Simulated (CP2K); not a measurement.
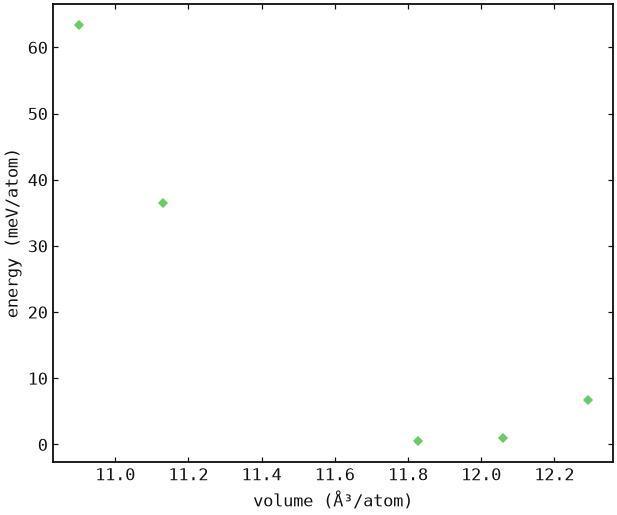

The plot gives the computed energy against volume for Ti₂O, space group P-3m1 (No. 164).

The given structure:
```
CELL_PARAMETERS angstrom
2.91940 0.00000 0.00000
-1.45970 2.52827 0.00000
0.00000 0.00000 4.71300
ATOMIC_POSITIONS crystal
Ti 0.33333 0.66667 0.72126
Ti 0.66667 0.33333 0.27874
O 0.00000 0.00000 0.00000
```

Method: DFT in Gaussian orbitals with a plane-wave density, no spin polarisation; energies at scaled volumes of the given cell, shape and fractions fixed, counted from the fit's minimum, third-order Birch-Murnaghan fit (CP2K 2026.2). Level: PBEsol.

k mesh 10×10×6; occupations Fermi–Dirac; smearing width 0.05 eV; potentials GTH PBE with UZH TZVP basis; density cutoff 8163 eV; program settings ngrids 4, basis sets Ti TZVP-MOLOPT-PBE-GTH-q12, basis sets O TZVP-MOLOPT-PBE-GTH-q6, cutoff ry 600 Ry, rel cutoff ry 60 Ry.

The points at volume 11.36 Å³/atom and 11.60 Å³/atom are left out of the plot. What values does the calculation give there?

| volume (Å³/atom) | energy (meV/atom) |
| --- | --- |
| 11.36 | 17.60 |
| 11.60 | 5.81 |

Keep in mind: shape and atomic fractions are frozen while scaling, which makes layered, chain and framework solids too stiff.

The PBEsol equation of state behind this (3 atoms in its input) took 19 min (wall time) on one thread of Arm Neoverse V1. The host was shared with other jobs, which can slow a run.
